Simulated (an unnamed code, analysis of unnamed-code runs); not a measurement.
**How often does O try the jump in TiO2 (Pbcn)?**

Aim: the prefactor of a hop in TiO2 (Pbcn) (V_O hop (2.6 Å), charge +2) from the modes of the moving atom at the start and at the top of a path found beforehand. Model: a cell of 96 host atoms with 1 O taken out.

Program: the unnamed code. Level of theory: plane-wave PAW DFT, PBEsol; finite-difference force constants of the moving atom alone. Results are calculated unless marked as measured.

## 1. Starting point

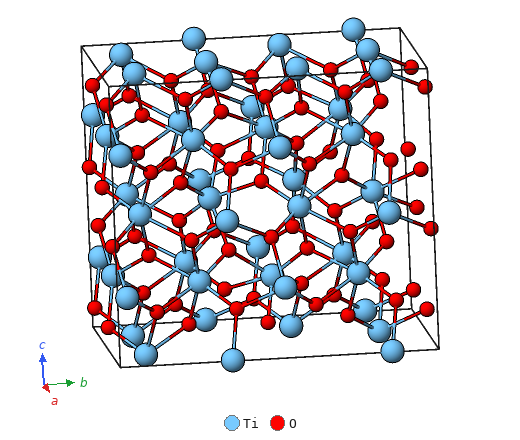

Start, viewed slightly off an axis; titanium blue, oxygen red. Bonds to atoms that aren't drawn are left out. Some periodic images of atoms are drawn too.

The cell holds 95 atoms: 32 Ti and 63 O. Cell: a = 9.076 Å, b = 10.990 Å, c = 9.758 Å, α = 90.0°, β = 90.0°, γ = 90.0°. It derives from TiO2 (space group Pbcn). Nearest the centre at fractional (0.500, 0.559, 0.625): O93 at 1.17 Å, Ti61 at 1.76 Å, O53 at 2.24 Å, O19 at 2.28 Å, Ti87 at 2.44 Å, O83 at 2.49 Å, Ti86 at 2.51 Å, O45 at 2.51 Å. The cell carries charge +2.

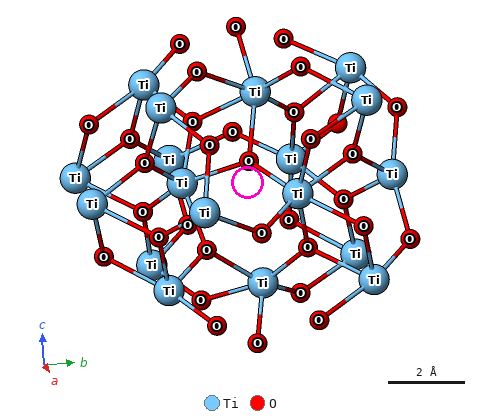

The atoms within 5 Å of the centre. A ring marks the middle of the ideal hop wherever no atom is near it.

The cell's shortest repeat is 9.1 Å.

## 2. Vibrations of the moving atom at the start point

Harmonic transition-state theory takes the prefactor from the modes at the minimum and at the top. Only the moving atom is displaced, by 0.02 Å, which takes six displaced runs and a reference; the host's atoms are held.

The input, qp2.start.modes/input.yaml:

```yaml
crystal:
  lattice:
    - [9.07556403, 0.0, 0.0]
    - [0.0, 10.98982655, 0.0]
    - [0.0, 0.0, 9.75788854]
  atoms:
    - { symbol: Ti, position: [0.2543975, 0.33861026, 0.37587436] }
    - { symbol: Ti, position: [0.0043269, 0.41212909, 0.1286938] }
[... 3 atom lines left out ...]
    - { symbol: O, position: [0.11760441, 0.4414752, 0.46075348] }
    - { symbol: O, position: [0.3896836, 0.44445843, 0.29127539] }
[... 5 atom lines left out ...]
    - { symbol: Ti, position: [0.24745744, 0.33810557, 0.87225489] }
    - { symbol: Ti, position: [6.054e-05, 0.4124091, 0.62344619] }
[... 2 atom lines left out ...]
    - { symbol: O, position: [0.36487915, 0.31401117, 0.54042205] }
[... 1 atom line left out ...]
    - { symbol: O, position: [0.38372062, 0.44160279, 0.78368016] }
    - { symbol: O, position: [0.13546383, 0.3082472, 0.70901152] }
    - { symbol: O, position: [0.3659638, 0.19168474, 0.78945267] }
[... 3 atom lines left out ...]
    - { symbol: Ti, position: [0.25166977, 0.83535234, 0.37348592] }
[... 7 atom lines left out ...]
    - { symbol: O, position: [0.36534816, 0.68792854, 0.29251968] }
[... 1 atom line left out ...]
    - { symbol: O, position: [0.38625488, 0.55667574, 0.03867525] }
    - { symbol: O, position: [0.13861214, 0.68644189, 0.46235622] }
    - { symbol: Ti, position: [0.25610967, 0.84108073, 0.88846741] }
[... 1 atom line left out ...]
    - { symbol: Ti, position: [0.2220856, 0.6909039, 0.64132503] }
[... 1 atom line left out ...]
    - { symbol: O, position: [0.36400576, 0.80192968, 0.54301589] }
[... 1 atom line left out ...]
    - { symbol: O, position: [0.38516257, 0.94020914, 0.79159905] }
    - { symbol: O, position: [0.12626148, 0.81433286, 0.71779051] }
    - { symbol: O, position: [0.36059087, 0.69179907, 0.79001968] }
    - { symbol: O, position: [0.11282879, 0.55953234, 0.70921057] }
    - { symbol: O, position: [0.13662007, 0.69105125, 0.961314] }
    - { symbol: Ti, position: [0.74754732, 0.33830306, 0.37675264] }
[... 4 atom lines left out ...]
    - { symbol: O, position: [0.60465679, 0.44552985, 0.4613603] }
[... 5 atom lines left out ...]
    - { symbol: O, position: [0.63388032, 0.19268487, 0.46331042] }
    - { symbol: Ti, position: [0.75912748, 0.33601675, 0.88244273] }
    - { symbol: Ti, position: [0.5123951, 0.39995194, 0.63490074] }
[... 2 atom lines left out ...]
    - { symbol: O, position: [0.86218511, 0.30971749, 0.54165512] }
    - { symbol: O, position: [0.6132454, 0.43921936, 0.95552655] }
    - { symbol: O, position: [0.88564738, 0.44011839, 0.79061835] }
    - { symbol: O, position: [0.6393815, 0.30093815, 0.7154496] }
[... 4 atom lines left out ...]
    - { symbol: Ti, position: [0.74870342, 0.83702015, 0.37507754] }
[... 2 atom lines left out ...]
    - { symbol: Ti, position: [0.51938872, 0.58532889, 0.3490699] }
[... 1 atom line left out ...]
    - { symbol: O, position: [0.61371408, 0.93994321, 0.46076842] }
[... 3 atom lines left out ...]
    - { symbol: O, position: [0.62272768, 0.55765943, 0.19925973] }
[... 1 atom line left out ...]
    - { symbol: O, position: [0.63463077, 0.68908548, 0.45692662] }
    - { symbol: Ti, position: [0.74667951, 0.83775576, 0.86979903] }
    - { symbol: Ti, position: [0.49763795, 0.91200995, 0.62436244] }
    - { symbol: Ti, position: [0.74773786, 0.66071303, 0.6235303] }
    - { symbol: Ti, position: [0.49679486, 0.58779518, 0.87331169] }
    - { symbol: O, position: [0.86278908, 0.80778178, 0.54074818] }
[... 2 atom lines left out ...]
    - { symbol: O, position: [0.63357749, 0.80703746, 0.70774045] }
    - { symbol: O, position: [0.86107215, 0.68837385, 0.7889385] }
    - { symbol: O, position: [0.60147454, 0.55724029, 0.69895052] }
    - { symbol: O, position: [0.88433778, 0.55811553, 0.54004409] }
    - { symbol: O, position: [0.63555673, 0.68947992, 0.95629674] }
  symmetry: { detect: false }
total_charge: 2
basis:
  ecutwfc: 420
  xc_grid: 2
hamiltonian:
  xc: pbesol
kpoints:
  mp_grid: { grid: [1, 1, 1], shift: [0.25, 0.25, 0.25] }
scf:
  occupations: { method: fixed }
  max_iter: 150
phonons:
  supercell: [1, 1, 1]
  displaced_sites: [92]
  amplitude: 0.02
```

Run with:

```bash
$ dft run input.yaml --threads 32 --pin off --max-ram 84787MiB --backend cuda --events-out ev --progress --plain --runs-dir out --max-vram 78GiB
```

Numbers of over 12 decimals in the logs are rounded to 6 here.

What it wrote:

```text
[... repeated set-up lines and file paths are left out, and long positions are rounded to six places ...]
Engine: dft, aarch64-unknown-linux-gnu
Pseudopotentials: kind: paw
Pseudopotential: Ti, paw, valence charge 12, recommended cutoff 420 eV (normal), Ti.paw
Pseudopotential: O, paw, valence charge 6, recommended cutoff 420 eV (normal), O.paw
Functional definition: PBEsol
  exchange = pbesol_x
  correlation = pbesol_c
[...]
Crystal: 95 atoms, lattice volume = 973.241 Å³
Basis set: ecut = 420 eV, 19047 PW (Γ), exchange–correlation on 128×150×144 points (8 copies of the dense FFT grid, shifted against one another)
Bands: 475, of which v1, the nominal top of the filled ones, is band 380 counted from 1 (379 counted from 0)
Symmetry: 1 space group operations
k-points: 1
Non-local potential: Ti, projectors of the file, l = 0: 3, l = 1: 2, l = 2: 3, l = 3: 1
Non-local potential: O, projectors of the file, l = 0: 2, l = 1: 2, l = 2: 1
PAW form: soft (Blöchl's): semilocal exchange-correlation on the pseudo side does not see the compensation charge
PAW frozen core: Ti, regenerated for the run's functional, and the local potential with it (the file was generated under x = pbe(κ = 0.804, μ = 0.219515), c = pbe(β = 0.066725))
PAW frozen core: O, regenerated for the run's functional, and the local potential with it (the file was generated under x = pbe(κ = 0.804, μ = 0.219515), c = pbe(β = 0.066725))
PAW one-centre angular grid: Ti, 590 points (default); XC on 64 Gauss nodes
PAW one-centre angular grid: O, 110 points (default); XC on 64 Gauss nodes
Initial density: superposition of atomic densities (neutral atoms scaled as one to the charged cell's electrons: chi_scale 0, normalization atom), corrected by the library's trained network
Initial wavefunctions: pseudopotential atomic-orbital guess
[...]
Functional: x = pbesol(κ = 0.804, μ = 0.123457), c = pbesol(β = 0.046)
SCF iter   1: F=—  HF=-114654.718151 eV  |F-HF|=—  |Δ(HF+E_count)|=         —  Δρ=1.89e-2  dr2=3.21e0  ethr=1.77e-3  ⟨swp⟩=3.0  Hψ=1545  notcnv=0  defer=75
preconditioner: auto → Resta (q_TF=auto, 2.618 Å⁻¹)  ε∞=9.0  [insulator: Δε(μ)=2.631 eV  Ē_g=9.469 eV  n_scr=282 (ndim 8)  ℏωp=26.7 eV  f_vac=0.023  ε∞_Penn≈9.0]
SCF iter   2: F=—  HF=-114654.279780 eV  |F-HF|=—  |Δ(HF+E_count)|=   4.38e-1  Δρ=9.65e-3  dr2=7.82e-1  ethr=4.23e-4  ⟨swp⟩=2.0  Hψ=749  notcnv=0  defer=82
[...]
SCF iter  16: F=-114654.159286 eV  HF=-114654.159286 eV  |F-HF|=2.91e-11  |Δ(HF+E_count)|=  2.62e-10  Δρ=1.19e-7  dr2=1.74e-10  ethr=1.00e-12  ⟨swp⟩=10.0  Hψ=1979  notcnv=0
SCF 1 converged in 16 iterations: F = -114654.159286 eV  dr2 = 1.74e-10
  greatest PAW one-centre occupation: 0.999 electrons in one spin orbital (limit 2), on the Ti atom at site 73 (counted from 0), in its partial waves of l = 0
[...]
iter 1 solved again at ethr=2.57e-7 eV; its pass at ethr=3.10e-3 eV (dr2=1.96e-3 eV) is discarded
SCF iter   1: F=—  HF=-114654.152498 eV  |F-HF|=—  |Δ(HF+E_count)|=         —  Δρ=3.42e-4  dr2=1.74e-3  ethr=2.57e-7  ⟨swp⟩=3.0  Hψ=1580  notcnv=0  defer=79
SCF iter   2: F=—  HF=-114654.155234 eV  |F-HF|=—  |Δ(HF+E_count)|=   2.74e-3  Δρ=1.79e-4  dr2=3.32e-4  ethr=2.29e-7  ⟨swp⟩=2.0  Hψ=773  notcnv=0  defer=89
[...]
SCF iter  13: F=-114654.156967 eV  HF=-114654.156967 eV  |F-HF|=2.91e-11  |Δ(HF+E_count)|=  2.91e-11  Δρ=4.72e-8  dr2=2.93e-11  ethr=1.00e-12  ⟨swp⟩=4.0  Hψ=1425  notcnv=0
SCF 2 converged in 13 iterations: F = -114654.156967 eV  dr2 = 2.93e-11
[...]
iter 1 solved again at ethr=1.22e-9 eV; its pass at ethr=3.10e-3 eV (dr2=9.28e-6 eV) is discarded
[...]
SCF iter   8: F=-114654.157061 eV  HF=-114654.157061 eV  |F-HF|=0.00e0  |Δ(HF+E_count)|=  8.73e-11  Δρ=6.76e-8  dr2=3.77e-11  ethr=1.00e-12  ⟨swp⟩=4.0  Hψ=1427  notcnv=0
SCF 3 converged in 8 iterations: F = -114654.157061 eV  dr2 = 3.77e-11
[...]
iter 1 solved again at ethr=2.08e-7 eV; its pass at ethr=3.10e-3 eV (dr2=1.58e-3 eV) is discarded
[...]
SCF 4 converged in 12 iterations: F = -114654.156540 eV  dr2 = 7.91e-11
[...]
SCF 5 converged in 8 iterations: F = -114654.156672 eV  dr2 = 5.87e-11
[...]
SCF 6 converged in 12 iterations: F = -114654.156999 eV  dr2 = 5.74e-11
[...]
SCF 7 converged in 8 iterations: F = -114654.157030 eV  dr2 = 4.41e-11
SCF converged after 16 iterations
[...]
--- Phonons: 6 displaced members + reference (amplitude 0.02 Å, Σ member SCF iterations 61) ---
  symmetry images taken by strict's conditions (phonons.symmetry_images: auto; settled by no image being taken that strict refuses)
  force constants formed among 1 of 95 sites (O 92); the other 94 at rest. The modes move the named sites alone.
  the frequencies, the zero-point energy and the sums are of the block with the acoustic sum rule laid on its rows. Row sums over every site: 7.4e-5 eV/Å² at the most
  transpose residual: 1.3e-3 eV/Å²
  largest component of a force at the reference: 4.5e-3 eV/Å on a named site, 1.7e-2 eV/Å on a site at rest
  frequencies among the named sites at Γ of the cell (cm⁻¹): 268.94 457.49 576.46
  unstable modes among the named sites: 0
  frequencies as built, with no sum rule (cm⁻¹): 268.95 457.49 576.46
  zero-point energy: 0.080769 eV/cell   skipped modes (ω ≤ 0): 0
  not written: the harmonic force-constant file, the file of eigenvectors (these modes' are written with the force constants), the density of states and the dispersion, which are of every site
```

It took 5.4 s on 1 × NVIDIA GB200 with 32 threads of Arm Neoverse V2, shared host; peak memory 1.8 GiB; 15 s of CPU time.

Reading the cycles: dr2 is the Hartree energy of the density residual (eV), the measure of convergence; HF is the Harris–Foulkes estimate of the energy, which meets the free energy F at convergence.

This step gave:

```
free energy                : -114654.1593 eV
frequencies of moving atom : 268.9, 457.5, 576.5 cm⁻¹ (negative: imaginary)
```

The three modes are 269, 457 and 576 cm⁻¹: all real, a minimum for this atom with the others held.

## 3. Vibrations of the moving atom at the top of the path

The same at the top, where the mode along the path should be imaginary.

The input, qp2.top.modes/input.yaml:

```yaml
crystal:
  lattice:
    - [9.07556403, 0.0, 0.0]
    - [0.0, 10.98982655, 0.0]
    - [0.0, 0.0, 9.75788854]
  atoms:
    - { symbol: Ti, position: [0.24792447, 0.33840644, 0.37218481] }
    - { symbol: Ti, position: [0.00070921, 0.411496, 0.12543826] }
[... 16 atom lines left out ...]
    - { symbol: O, position: [0.38800067, 0.43413617, 0.79891672] }
[... 19 atom lines left out ...]
    - { symbol: Ti, position: [0.23894906, 0.68192843, 0.63998958] }
[... 1 atom line left out ...]
    - { symbol: O, position: [0.36824806, 0.80502529, 0.54454293] }
[... 3 atom lines left out ...]
    - { symbol: O, position: [0.35764721, 0.6956329, 0.80436312] }
[... 7 atom lines left out ...]
    - { symbol: O, position: [0.61314983, 0.43497317, 0.45262951] }
[... 7 atom lines left out ...]
    - { symbol: Ti, position: [0.50047649, 0.40486486, 0.62561074] }
[... 13 atom lines left out ...]
    - { symbol: Ti, position: [0.51842245, 0.58275858, 0.36678916] }
[... 7 atom lines left out ...]
    - { symbol: O, position: [0.64343951, 0.69501933, 0.44748515] }
[... 2 atom lines left out ...]
    - { symbol: Ti, position: [0.76396435, 0.6825309, 0.6108005] }
    - { symbol: Ti, position: [0.48331934, 0.5827746, 0.88258055] }
[... 3 atom lines left out ...]
    - { symbol: O, position: [0.63369731, 0.80506963, 0.70631312] }
[... 1 atom line left out ...]
    - { symbol: O, position: [0.49925302, 0.57014393, 0.62663341] }
[... 1 atom line left out ...]
    - { symbol: O, position: [0.63466042, 0.68567398, 0.9534171] }
  symmetry: { detect: false }
total_charge: 2
basis:
  ecutwfc: 420
  xc_grid: 2
hamiltonian:
  xc: pbesol
kpoints:
  mp_grid: { grid: [1, 1, 1], shift: [0.25, 0.25, 0.25] }
scf:
  occupations: { method: fixed }
  max_iter: 150
phonons:
  supercell: [1, 1, 1]
  displaced_sites: [92]
  amplitude: 0.02
```

What it wrote:

```text
[...]
Crystal: 95 atoms, lattice volume = 973.241 Å³
Basis set: ecut = 420 eV, 19047 PW (Γ), exchange–correlation on 128×150×144 points (8 copies of the dense FFT grid, shifted against one another)
Bands: 475, of which v1, the nominal top of the filled ones, is band 380 counted from 1 (379 counted from 0)
[... 1 set-up line as in the run before ...]
k-points: 1
[...]
SCF iter   1: F=—  HF=-114653.346296 eV  |F-HF|=—  |Δ(HF+E_count)|=         —  Δρ=1.88e-2  dr2=3.20e0  ethr=1.77e-3  ⟨swp⟩=3.0  Hψ=1543  notcnv=0  defer=77
[...]
SCF iter   2: F=—  HF=-114652.909707 eV  |F-HF|=—  |Δ(HF+E_count)|=   4.37e-1  Δρ=9.63e-3  dr2=7.77e-1  ethr=4.21e-4  ⟨swp⟩=2.0  Hψ=749  notcnv=0  defer=82
[...]
SCF iter  15: F=-114652.788485 eV  HF=-114652.788485 eV  |F-HF|=4.51e-10  |Δ(HF+E_count)|=  3.64e-10  Δρ=2.65e-7  dr2=8.82e-10  ethr=1.00e-12  ⟨swp⟩=11.0  Hψ=1985  notcnv=0
SCF 1 converged in 15 iterations: F = -114652.788485 eV  dr2 = 8.82e-10
[...]
SCF iter   2: F=—  HF=-114652.783411 eV  |F-HF|=—  |Δ(HF+E_count)|=   3.14e-5  Δρ=1.71e-4  dr2=2.29e-4  ethr=7.00e-8  ⟨swp⟩=2.0  Hψ=588  notcnv=0  defer=77
[...]
SCF iter  12: F=-114652.788092 eV  HF=-114652.788092 eV  |F-HF|=5.82e-11  |Δ(HF+E_count)|=  2.91e-11  Δρ=7.30e-8  dr2=5.78e-11  ethr=1.00e-12  ⟨swp⟩=4.0  Hψ=1447  notcnv=0
SCF 2 converged in 12 iterations: F = -114652.788092 eV  dr2 = 5.78e-11
[...]
SCF iter   8: F=-114652.788102 eV  HF=-114652.788102 eV  |F-HF|=1.46e-11  |Δ(HF+E_count)|=  1.46e-11  Δρ=5.33e-8  dr2=4.42e-11  ethr=1.00e-12  ⟨swp⟩=4.0  Hψ=1363  notcnv=0
SCF 3 converged in 8 iterations: F = -114652.788102 eV  dr2 = 4.42e-11
[...]
SCF iter  13: F=-114652.784377 eV  HF=-114652.784377 eV  |F-HF|=2.91e-11  |Δ(HF+E_count)|=    0.00e0  Δρ=4.70e-8  dr2=2.65e-11  ethr=1.00e-12  ⟨swp⟩=4.0  Hψ=1373  notcnv=0
SCF 4 converged in 13 iterations: F = -114652.784377 eV  dr2 = 2.65e-11
[...]
SCF 5 converged in 9 iterations: F = -114652.783891 eV  dr2 = 3.85e-11
[...]
SCF 6 converged in 12 iterations: F = -114652.787609 eV  dr2 = 4.31e-11
[...]
SCF 7 converged in 7 iterations: F = -114652.787647 eV  dr2 = 9.04e-11
SCF converged after 15 iterations
[...]
transpose residual: 4.9e-4 eV/Å²
[...]
frequencies among the named sites at Γ of the cell (cm⁻¹): -135.08 352.20 608.27
  unstable modes among the named sites: 1
  frequencies as built, with no sum rule (cm⁻¹): -135.08 352.20 608.27
  zero-point energy: 0.059542 eV/cell   skipped modes (ω ≤ 0): 1, of them read as no rigid motion or as one in doubt: 1 (1.000e0 modes/cell left out, lowest -135.08 cm⁻¹)
[...]
```

The job ended after 5.3 s (1 × NVIDIA GB200 with 32 threads; peak memory 1.9 GiB).

Read from the output:

```yaml
free_energy: -114652.7885 eV
frequencies_of_moving_atom: -135.1, 352.2, 608.3 cm⁻¹ (negative: imaginary)
```

The three modes are 135i, 352 and 608 cm⁻¹: one imaginary, a saddle of first order for this atom with the others held.

## 4. Attempt frequency and hop rate

Analysis of the runs above: harmonic transition-state theory from the moving atom's modes alone (Vineyard), PBEsol.

It gives:

```
attempt frequency : 9.925 THz
```

Table of hop rate by temperature:

| temperature (K) | hop rate (1/s) |
| --- | --- |
| 200 | 2.8e-22 |
| 300 | 9.3e-11 |
| 400 | 5.3e-5 |
| 600 | 30.4 |
| 800 | 22965 |
| 1000 | 1.2e6 |

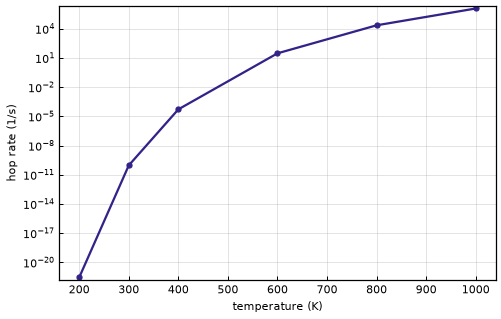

Hop rate against temperature.

## 5. Summary of results

* attempt frequency (attempt frequency and hop rate): 9.93 THz

In words: The attempt frequency, the product of the three frequencies at the start over that of the two real ones at the top (Vineyard), is 9.9 THz. With the barrier of 1.37 eV it gives 3.0e+01 hops a second at 600 K along this one path; equivalent neighbouring sites multiply that. The host's atoms were held, though they move along the path too, so the prefactor is rough. What this leaves open: one k-point off the zone centre stands for the whole zone.

[Logs are printed without paths, hosts, clocks, repeated set-up lines and the standing remarks that a program may print on its own settings, such as how far it seeks lower states.]

[Hosts, paths, dates, database ids (printed as entryN), source tags and the programs' standing remarks are cut or masked in the printed files.]
